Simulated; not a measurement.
# Charge state 0 of Sr_i (6-fold void) in SrAl2S4 (Cccm)

One charge state (0) of a self-interstitial in SrAl2S4 (Cccm), run in a cell of 56 host atoms with 1 Sr put in.

Program: an electronic-structure code. Level of theory: plane-wave PAW DFT, PBEsol; relaxation and single points of a defect supercell. Results are calculated unless marked as measured.

**1. Set-up**

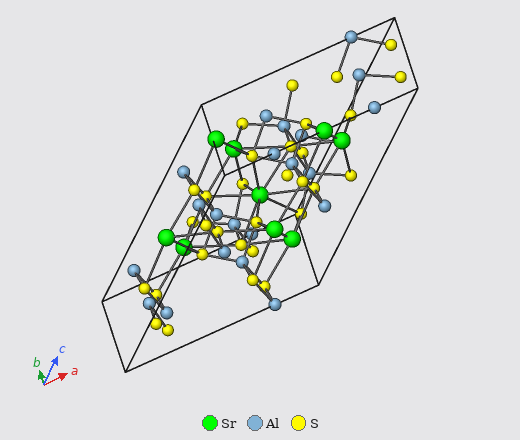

Start, viewed from a free direction; strontium green, aluminium light blue, sulfur yellow. Bonds to atoms that aren't drawn are left out. Some periodic images of atoms are drawn too.

The cell holds 57 atoms: 9 Sr, 16 Al and 32 S. Its edges and angles: a = 14.695 Å, b = 11.978 Å, c = 11.937 Å, α = 75.8°, β = 52.2°, γ = 52.0°. It derives from SrAl2S4 (space group Cccm). Nearest the centre at fractional (0.356, 0.370, 0.130): Sr57 at 0.00 Å, S49 at 2.93 Å, S33 at 2.94 Å, Sr5 at 2.97 Å, Sr8 at 2.97 Å, S37 at 3.02 Å, S54 at 3.07 Å, S51 at 3.18 Å.

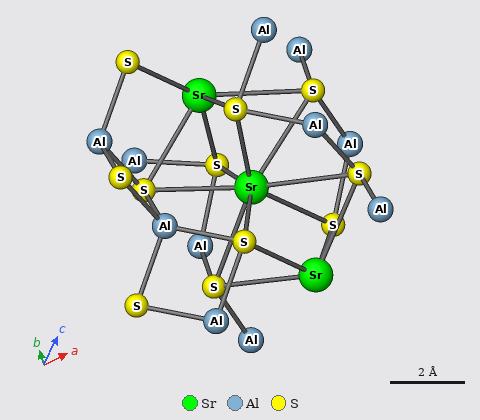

The atoms within 5 Å of the centre.

The host's dielectric constants go in as inputs: (5.15, 4.65, 4.64) for the electrons alone, (9.32, 8.46, 7.92) with the ions, from a response run on this crystal (DFPT, PBEsol) at that run's own cell.

The cell's shortest repeat is 11.8 Å.

**2. Relaxing the atoms, PBEsol**

Each atom starts 0.05 Å or so off its site in a random direction. Forces are taken at one point at (¼, ¼, ¼).

Contents of q0.relax/input.yaml:

```yaml
crystal:
  lattice:
    - [0.0, 10.36681709, 10.41477452]
    - [5.91708563, 0.0, 10.41477452]
    - [5.91708563, 10.36681709, 0.0]
  atoms:
    - { symbol: Sr, position: [0.375, 0.875, 0.125] }
    - { symbol: Sr, position: [0.375, 0.875, 0.625] }
    - { symbol: Sr, position: [0.875, 0.375, 0.125] }
    - { symbol: Sr, position: [0.875, 0.375, 0.625] }
    - { symbol: Sr, position: [0.125, 0.625, 0.375] }
    - { symbol: Sr, position: [0.125, 0.625, 0.875] }
    - { symbol: Sr, position: [0.625, 0.125, 0.375] }
    - { symbol: Sr, position: [0.625, 0.125, 0.875] }
    - { symbol: Al, position: [0.11860939, 0.88139061, 0.11981368] }
    - { symbol: Al, position: [0.11860939, 0.88139061, 0.61981368] }
    - { symbol: Al, position: [0.61860939, 0.38139061, 0.11981368] }
    - { symbol: Al, position: [0.61860939, 0.38139061, 0.61981368] }
    - { symbol: Al, position: [0.38139061, 0.61860939, 0.38018632] }
    - { symbol: Al, position: [0.38139061, 0.61860939, 0.88018632] }
    - { symbol: Al, position: [0.88139061, 0.11860939, 0.38018632] }
    - { symbol: Al, position: [0.88139061, 0.11860939, 0.88018632] }
    - { symbol: Al, position: [0.36981368, 0.13018632, 0.36860939] }
    - { symbol: Al, position: [0.36981368, 0.13018632, 0.86860939] }
    - { symbol: Al, position: [0.86981368, 0.63018632, 0.36860939] }
    - { symbol: Al, position: [0.86981368, 0.63018632, 0.86860939] }
    - { symbol: Al, position: [0.13018632, 0.36981368, 0.13139061] }
    - { symbol: Al, position: [0.13018632, 0.36981368, 0.63139061] }
    - { symbol: Al, position: [0.63018632, 0.86981368, 0.13139061] }
    - { symbol: Al, position: [0.63018632, 0.86981368, 0.63139061] }
    - { symbol: S, position: [0.32363615, 0.67636385, 0.09106717] }
    - { symbol: S, position: [0.32363615, 0.67636385, 0.59106717] }
    - { symbol: S, position: [0.82363615, 0.17636385, 0.09106717] }
    - { symbol: S, position: [0.82363615, 0.17636385, 0.59106717] }
    - { symbol: S, position: [0.17636385, 0.82363615, 0.40893283] }
    - { symbol: S, position: [0.17636385, 0.82363615, 0.90893283] }
    - { symbol: S, position: [0.67636385, 0.32363615, 0.40893283] }
    - { symbol: S, position: [0.67636385, 0.32363615, 0.90893283] }
    - { symbol: S, position: [0.34106717, 0.15893283, 0.07363615] }
    - { symbol: S, position: [0.34106717, 0.15893283, 0.57363615] }
    - { symbol: S, position: [0.84106717, 0.65893283, 0.07363615] }
    - { symbol: S, position: [0.84106717, 0.65893283, 0.57363615] }
    - { symbol: S, position: [0.15893283, 0.34106717, 0.42636385] }
    - { symbol: S, position: [0.15893283, 0.34106717, 0.92636385] }
    - { symbol: S, position: [0.65893283, 0.84106717, 0.42636385] }
    - { symbol: S, position: [0.65893283, 0.84106717, 0.92636385] }
    - { symbol: S, position: [0.41743096, 0.91743096, 0.33256904] }
    - { symbol: S, position: [0.41743096, 0.91743096, 0.83256904] }
    - { symbol: S, position: [0.91743096, 0.41743096, 0.33256904] }
    - { symbol: S, position: [0.91743096, 0.41743096, 0.83256904] }
    - { symbol: S, position: [0.08256904, 0.08256904, 0.16743096] }
    - { symbol: S, position: [0.08256904, 0.08256904, 0.66743096] }
    - { symbol: S, position: [0.58256904, 0.58256904, 0.16743096] }
    - { symbol: S, position: [0.58256904, 0.58256904, 0.66743096] }
    - { symbol: S, position: [0.08256904, 0.58256904, 0.16743096] }
    - { symbol: S, position: [0.08256904, 0.58256904, 0.66743096] }
    - { symbol: S, position: [0.58256904, 0.08256904, 0.16743096] }
    - { symbol: S, position: [0.58256904, 0.08256904, 0.66743096] }
    - { symbol: S, position: [0.41743096, 0.41743096, 0.33256904] }
    - { symbol: S, position: [0.41743096, 0.41743096, 0.83256904] }
    - { symbol: S, position: [0.91743096, 0.91743096, 0.33256904] }
    - { symbol: S, position: [0.91743096, 0.91743096, 0.83256904] }
    - { symbol: Sr, position: [0.356364, 0.370336, 0.129664] }
  host:
    repeats: [1, 1, 1]
    atoms:
      - { symbol: Sr, position: [0.375, 0.875, 0.125] }
      - { symbol: Sr, position: [0.375, 0.875, 0.625] }
      # ... 54 more atoms of the perfect host
basis:
  ecutwfc: 420
  xc_grid: 2
hamiltonian:
  xc: pbesol
kpoints:
  mp_grid: { grid: [1, 1, 1], shift: [0.25, 0.25, 0.25] }
scf:
  occupations: { method: fixed }
  max_iter: 100
output:
  forces: true
  charged_corrections:
    epsilon: [5.15, 4.65, 4.64]
    static_epsilon: [9.32, 8.46, 7.92]
    defect_position: [0.356364, 0.370336, 0.129664]
relax:
  f_tol: 0.02
  max_steps: 80
  random_displacement: { amplitude: 0.05, seed: 2710 }
checkpoint:
  write: "../q0.relax.run"
  compress: false
  write_wavefunctions: true
  write_every: 100000
```

The run is started by

```
$ dft run input.yaml --threads 4 --pin off --max-ram 7536MiB --backend cpu --events-out ev --progress --plain --runs-dir out
```

Numbers of over 12 decimals in the logs are rounded to 6 here.

Log:

```text
[... repeated set-up lines and file paths are left out, and long positions are rounded to six places ...]
Engine: dft, x86_64-unknown-linux-gnu
Pseudopotentials: kind: paw
Pseudopotential: Sr, paw, valence charge 10, recommended cutoff 420 eV (normal), Sr.paw
Pseudopotential: Al, paw, valence charge 3, recommended cutoff 420 eV (normal), Al.paw
Pseudopotential: S, paw, valence charge 6, recommended cutoff 420 eV (normal), S.paw
Functional definition: PBEsol
  exchange = pbesol_x
  correlation = pbesol_c
Crystal: 57 atoms, lattice volume = 1277.713 Å³
Basis set: ecut = 420 eV, 24919 PW (Γ), exchange–correlation on 200×162×160 points (8 copies of the dense FFT grid, shifted against one another)
Bands: 222, of which v1, the nominal top of the filled ones, is band 165 counted from 1 (164 counted from 0)
Symmetry: 1 space group operations
k-points: 1
Non-local potential: Sr, projectors of the file, l = 0: 3, l = 1: 2, l = 2: 2
Non-local potential: Al, projectors of the file, l = 0: 2, l = 1: 2, l = 2: 1
Non-local potential: S, projectors of the file, l = 0: 2, l = 1: 2, l = 2: 2
PAW form: soft (Blöchl's): semilocal exchange-correlation on the pseudo side does not see the compensation charge
PAW frozen core: Sr, regenerated for the run's functional, and the local potential with it (the file was generated under x = pbe(κ = 0.804, μ = 0.219515), c = pbe(β = 0.066725))
PAW frozen core: Al, regenerated for the run's functional, and the local potential with it (the file was generated under x = pbe(κ = 0.804, μ = 0.219515), c = pbe(β = 0.066725))
PAW frozen core: S, regenerated for the run's functional, and the local potential with it (the file was generated under x = pbe(κ = 0.804, μ = 0.219515), c = pbe(β = 0.066725))
PAW one-centre angular grid: Sr, 110 points (default); XC on 64 Gauss nodes
PAW one-centre angular grid: Al, 110 points (default); XC on 64 Gauss nodes
PAW one-centre angular grid: S, 110 points (default); XC on 64 Gauss nodes
Initial density: superposition of atomic densities (neutral atoms: chi_scale 0, normalization atom), corrected by the library's trained network
Initial wavefunctions: pseudopotential atomic-orbital guess
Functional: x = pbesol(κ = 0.804, μ = 0.123457), c = pbesol(β = 0.046)
SCF iter   1: F=—  HF=-68219.883748 eV  |F-HF|=—  |Δ(HF+E_count)|=         —  Δρ=1.02e-2  dr2=5.16e0  ethr=1.77e-3  ⟨swp⟩=8.0  Hψ=948  notcnv=0  defer=55
preconditioner: auto → Resta (q_TF=auto, 2.177 Å⁻¹)  ε∞=4.0  [insulator: Δε(μ)=0.689 eV  Ē_g=9.648 eV  n_scr=192 (ndim 8)  ℏωp=16.7 eV  f_vac=0.031  ε∞_Penn≈4.0]
SCF iter   2: F=—  HF=-68218.941239 eV  |F-HF|=—  |Δ(HF+E_count)|=   9.43e-1  Δρ=3.27e-3  dr2=2.57e-1  ethr=1.56e-3  ⟨swp⟩=5.0  Hψ=300  notcnv=0  defer=55
SCF iter   3: F=—  HF=-68218.877231 eV  |F-HF|=—  |Δ(HF+E_count)|=   6.40e-2  Δρ=1.43e-3  dr2=4.74e-2  ethr=7.80e-5  ⟨swp⟩=3.0  Hψ=391  notcnv=0  defer=55
SCF iter   4: F=—  HF=-68218.873259 eV  |F-HF|=—  |Δ(HF+E_count)|=   3.97e-3  Δρ=3.97e-4  dr2=3.79e-3  ethr=1.44e-5  ⟨swp⟩=4.0  Hψ=496  notcnv=0  defer=55
SCF iter   5: F=—  HF=-68218.875577 eV  |F-HF|=—  |Δ(HF+E_count)|=   2.32e-3  Δρ=1.51e-4  dr2=1.06e-3  ethr=1.15e-6  ⟨swp⟩=2.0  Hψ=380  notcnv=0  defer=55
SCF iter   6: F=—  HF=-68218.875841 eV  |F-HF|=—  |Δ(HF+E_count)|=   2.64e-4  Δρ=6.98e-5  dr2=1.65e-4  ethr=3.21e-7  ⟨swp⟩=3.0  Hψ=308  notcnv=0  defer=55
SCF iter   7: F=—  HF=-68218.875931 eV  |F-HF|=—  |Δ(HF+E_count)|=   8.98e-5  Δρ=3.03e-5  dr2=4.33e-5  ethr=5.00e-8  ⟨swp⟩=3.0  Hψ=331  notcnv=0  defer=55
SCF iter   8: F=-68218.875956 eV  HF=-68218.875954 eV  |F-HF|=1.36e-6  |Δ(HF+E_count)|=   2.33e-5  Δρ=8.55e-6  dr2=2.37e-6  ethr=3.03e-9  ⟨swp⟩=5.0  Hψ=859  notcnv=0
SCF 1 converged in 8 iterations: F = -68218.875956 eV  dr2 = 2.37e-6
  greatest PAW one-centre occupation: 0.986 electrons in one spin orbital (limit 2), on the Sr atom at site 7 (counted from 0), in its partial waves of l = 0
relax step   1: F+E_penalty+E_count = -68218.87595578 eV  Δ(F+E_penalty+E_count) = +0.000e0 eV  max|allowed force component| = 2.442e0 eV/Å  Δτ_max = 0.0000 Å  (8 SCF iters, dr2 threshold 1.00e-5 eV, accepted)
[... the SCF cycles and remarks between the steps are left out from here to the last step ...]
relax step   2: F+E_penalty+E_count = -68220.10921555 eV  Δ(F+E_penalty+E_count) = -1.233e0 eV  max|allowed force component| = 1.186e0 eV/Å  Δτ_max = 0.1976 Å  (5 SCF iters, dr2 threshold 1.00e-4 eV, accepted)
relax step   3: F+E_penalty+E_count = -68220.78293664 eV  Δ(F+E_penalty+E_count) = -6.737e-1 eV  max|allowed force component| = 7.480e-1 eV/Å  Δτ_max = 0.2000 Å  (6 SCF iters, dr2 threshold 8.79e-5 eV, accepted)
relax step   4: F+E_penalty+E_count = -68220.99269765 eV  Δ(F+E_penalty+E_count) = -2.098e-1 eV  max|allowed force component| = 1.510e-1 eV/Å  Δτ_max = 0.2000 Å  (5 SCF iters, dr2 threshold 1.00e-4 eV, accepted)
relax step   5: F+E_penalty+E_count = -68220.99148467 eV  Δ(F+E_penalty+E_count) = +1.213e-3 eV  max|allowed force component| = 1.280e-1 eV/Å  Δτ_max = 0.0691 Å  (7 SCF iters, dr2 threshold 1.42e-6 eV, rejected (line search))
relax step   6: F+E_penalty+E_count = -68221.00634730 eV  Δ(F+E_penalty+E_count) = -1.365e-2 eV  max|allowed force component| = 6.599e-2 eV/Å  Δτ_max = 0.0337 Å  (8 SCF iters, accepted)
relax step   7: F+E_penalty+E_count = -68221.00067594 eV  Δ(F+E_penalty+E_count) = +5.671e-3 eV  max|allowed force component| = 7.594e-2 eV/Å  Δτ_max = 0.1000 Å  (8 SCF iters, rejected (line search))
relax step   8: F+E_penalty+E_count = -68221.00909586 eV  Δ(F+E_penalty+E_count) = -2.749e-3 eV  max|allowed force component| = 2.687e-2 eV/Å  Δτ_max = 0.0392 Å  (7 SCF iters, accepted)
SCF iter   1: F=—  HF=-68221.010840 eV  |F-HF|=—  |Δ(HF+E_count)|=         —  Δρ=6.09e-4  dr2=5.10e-3  ethr=2.90e-5  ⟨swp⟩=6.0  Hψ=416  notcnv=0  defer=55
SCF iter   2: F=—  HF=-68221.010187 eV  |F-HF|=—  |Δ(HF+E_count)|=   6.53e-4  Δρ=3.28e-4  dr2=1.23e-3  ethr=1.54e-6  ⟨swp⟩=3.0  Hψ=378  notcnv=0  defer=55
SCF iter   3: F=—  HF=-68221.009977 eV  |F-HF|=—  |Δ(HF+E_count)|=   2.10e-4  Δρ=6.59e-5  dr2=1.04e-4  ethr=3.73e-7  ⟨swp⟩=2.0  Hψ=324  notcnv=0  defer=55
SCF iter   4: F=—  HF=-68221.009976 eV  |F-HF|=—  |Δ(HF+E_count)|=   1.30e-6  Δρ=2.05e-5  dr2=9.90e-6  ethr=3.15e-8  ⟨swp⟩=3.0  Hψ=304  notcnv=0  defer=51
SCF iter   5: F=—  HF=-68221.011095 eV  |F-HF|=—  |Δ(HF+E_count)|=   1.12e-3  Δρ=6.08e-6  dr2=1.25e-6  ethr=3.00e-9  ⟨swp⟩=3.0  Hψ=320  notcnv=0  defer=50
SCF iter   6: F=—  HF=-68221.011096 eV  |F-HF|=—  |Δ(HF+E_count)|=   7.15e-7  Δρ=2.29e-6  dr2=1.84e-7  ethr=3.78e-10  ⟨swp⟩=2.0  Hψ=269  notcnv=0  defer=50
SCF iter   7: F=-68221.011096 eV  HF=-68221.011096 eV  |F-HF|=2.06e-8  |Δ(HF+E_count)|=   2.73e-7  Δρ=9.93e-7  dr2=5.00e-8  ethr=3.03e-11  ⟨swp⟩=5.0  Hψ=710  notcnv=0
SCF 9 converged in 7 iterations: F = -68221.011096 eV  dr2 = 5.00e-8
relax step   9: F+E_penalty+E_count = -68221.01109595 eV  Δ(F+E_penalty+E_count) = -2.000e-3 eV  max|allowed force component| = 1.348e-2 eV/Å  Δτ_max = 0.0182 Å  (7 SCF iters, accepted)
NSCF: frozen V_eff on 1 k-points
the band table was solved once a step of the walk had ended and its energy, with any forces and stress, was formed, with the checks that follow a solve (1220 applications of the Hamiltonian). They found nothing against the state; [...]
SCF converged after 7 iterations
Free energy (F): -68221.011096 eV
Harris-Foulkes:  -68221.011096 eV  (|F-HF|=2.06e-8)
Internal energy: -68221.011096 eV  (E = F + TS)
E sigma→0 (E₀):  -68221.011096 eV
Fermi energy:    8.352615 eV
--- Per-component energies (eV) ---
  E_band       = -990.379056
  E_kinetic    = 6036.301493
  E_local      = -10707.546095  (includes V_loc(G=0)·N_el)
  E_nonlocal   = 2905.632270
  E_hartree    = 3058.902378
  E_xc         = -5276.257412
  E_vxc        = -4748.944667  (∫ρ·V_xc dr)
  E_paw        = -49772.003916  (= ΣΔE_a)
  E_vpaw       = -593.627580  (= ΣTr[D̂ρ^β])
  E_aug_tail   = -0.000000  (compensation charges beyond the density's cutoff)
  E_ewald      = -14469.537543
  E_core_change = 3.497729  (= ΣΔE_core)
  E_smearing   = -0.000000  (= −TS)
  E_closure    = 0.000000  (closes the sum)
  Σ components = -68221.011096   (vs F -68221.011096, Δ=0.00e0)
--- Forces (eV/Å), atoms counted from 1 ---
  atom   1  Sr    -0.00137666     0.00650593     0.00126053
  atom   2  Sr    -0.00233037     0.00110022    -0.00105065
  [... 2 atoms left out ...]
  atom   5  Sr     0.00090825     0.00088456    -0.00322551
  [... 2 atoms left out ...]
  atom   8  Sr    -0.00001614     0.00218309     0.00536955
  [... 12 atoms left out ...]
  atom  21  Al    -0.00009657     0.00651706     0.00347930
  [... 11 atoms left out ...]
  atom  33  S     -0.00282666    -0.00427972    -0.00015781
  [... 3 atoms left out ...]
  atom  37  S      0.00729399     0.00529647     0.00048235
  [... 11 atoms left out ...]
  atom  49  S     -0.00120225    -0.00057485     0.00302260
  [... 1 atom left out ...]
  atom  51  S      0.00137974    -0.00210606     0.00053900
  [... 1 atom left out ...]
  atom  53  S     -0.00975496    -0.00133054     0.00102422
  atom  54  S     -0.00902348     0.00363817    -0.00392412
  [... 2 atoms left out ...]
  atom  57  Sr     0.00136923    -0.00872904     0.00083903
  max |Σ_I F_I| component: 1.34e-5 eV/Å
--- Band table (eV) ---
  k-point 0: bands = ["-28.8148", "-28.7674", "-28.7217", "-28.7066", [... 214 left out ...] "10.9524", "11.0003", "11.0541", "11.0749"]
--- Relaxed structure (9 steps of the walk, 7 accepted, 0 SCFs on fresh bases) ---
  F+E_penalty+E_count = -68221.01109595 eV   max|allowed force component| = 1.348e-2 eV/Å
  atoms:
    - { symbol: Sr, position: [0.370463, 0.878745, 0.123446] }
    - { symbol: Sr, position: [0.376056, 0.873069, 0.624328] }
    [... 2 atoms left out ...]
    - { symbol: Sr, position: [0.072627, 0.675218, 0.426894] }
    [... 2 atoms left out ...]
    - { symbol: Sr, position: [0.677294, 0.073386, 0.825052] }
    [... 12 atoms left out ...]
    - { symbol: Al, position: [0.125016, 0.368033, 0.132742] }
    [... 11 atoms left out ...]
    - { symbol: S, position: [0.344269, 0.164375, 0.068043] }
    [... 3 atoms left out ...]
    - { symbol: S, position: [0.162073, 0.347092, 0.426173] }
    [... 11 atoms left out ...]
    - { symbol: S, position: [0.081535, 0.577880, 0.175355] }
    [... 1 atom left out ...]
    - { symbol: S, position: [0.578970, 0.082648, 0.165097] }
    [... 1 atom left out ...]
    - { symbol: S, position: [0.416099, 0.422203, 0.327901] }
    - { symbol: S, position: [0.423139, 0.417274, 0.834158] }
    [... 2 atoms left out ...]
    - { symbol: Sr, position: [0.374827, 0.375869, 0.124376] }
```

Run time: 62 s. Hardware: 4 threads of Intel Xeon 6975P-C (Granite Rapids), shared host; peak memory 2 GiB.

The steps of the relaxation:

```
step  energy less that of the first step (eV)  largest force component (eV/Å)
   1                                   0.0000                          2.4416
   2                                  -1.2333                          1.1862
   3                                  -1.9070                          0.7480
   4                                  -2.1167                          0.1510
   5                                  -2.1155                          0.1280
   6                                  -2.1304                          0.0660
   7                                  -2.1247                          0.0759
   8                                  -2.1331                          0.0269
   9                                  -2.1351                          0.0135
```

Relaxation steps 5, 7 were tried and not accepted.

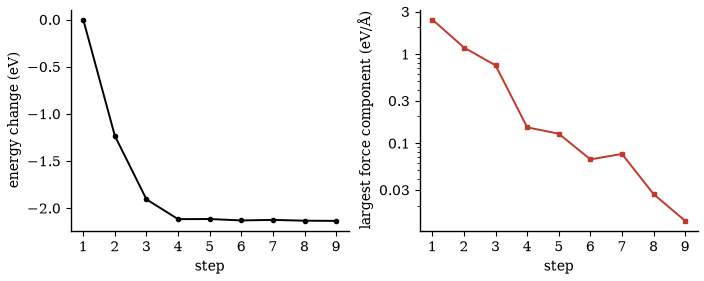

Energy and largest force along the relaxation.

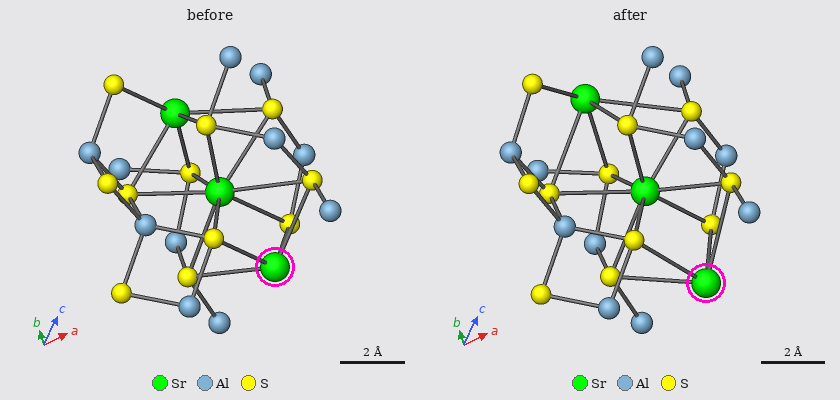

Before and after: the atoms that start within 5 Å of the centre. Sr8, which moves most, is ringed if it is among them.

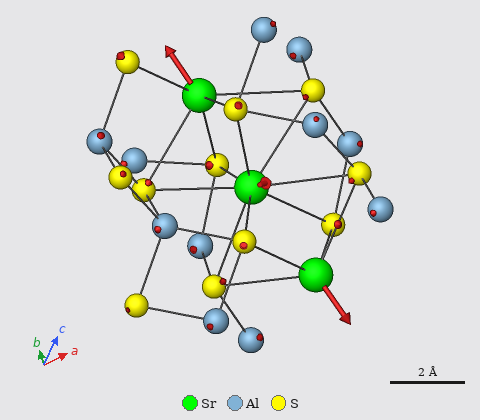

Displacements in the relaxation from the typed sites near the centre, exaggerated, the mean shift taken out; the longest in the cell stands for 0.61 Å.

The atoms that moved most (Å, from the sites as typed, ahead of the random displacement, the mean shift of all atoms taken out):

```
atom      dx      dy      dz  length
 Sr8  -0.605   0.019   0.006   0.606
 Sr5   0.600  -0.010  -0.024   0.600
Sr57  -0.003   0.131   0.249   0.281
 S36   0.065  -0.013  -0.111   0.130
 S28  -0.073  -0.005   0.093   0.118
 S25   0.016  -0.050  -0.105   0.117
 S40  -0.055   0.006  -0.101   0.115
 S56  -0.057   0.097  -0.005   0.112
```

The largest force component ends at 0.0135 eV/Å, within the tolerance of 0.02 eV/Å. The energy fell by 2.14 eV, counted from the randomly displaced start.

Neighbours of Sr57 at the end:

```
atom  distance (Å)
 S54         3.054
 S49         3.075
 S53         3.075
 S51         3.088
 S25         3.103
 S33         3.111
 S32         3.126
 S37         3.129
```

(Part 1 of 2 ends here.)

[Logs are printed without paths, hosts, clocks, repeated set-up lines and the standing remarks that a program may print on its own settings, such as how far it seeks lower states.]

[Hosts, paths, dates, database ids (printed as entryN), source tags and the programs' standing remarks are cut or masked in the printed files.]

[A defect's name tells the site on which it was built; relaxed atoms can leave that site.]

[For some hosts the program warned that the k-mesh of the response run may be too coarse for force constants and the static dielectric constant; such warnings are not shown here.]
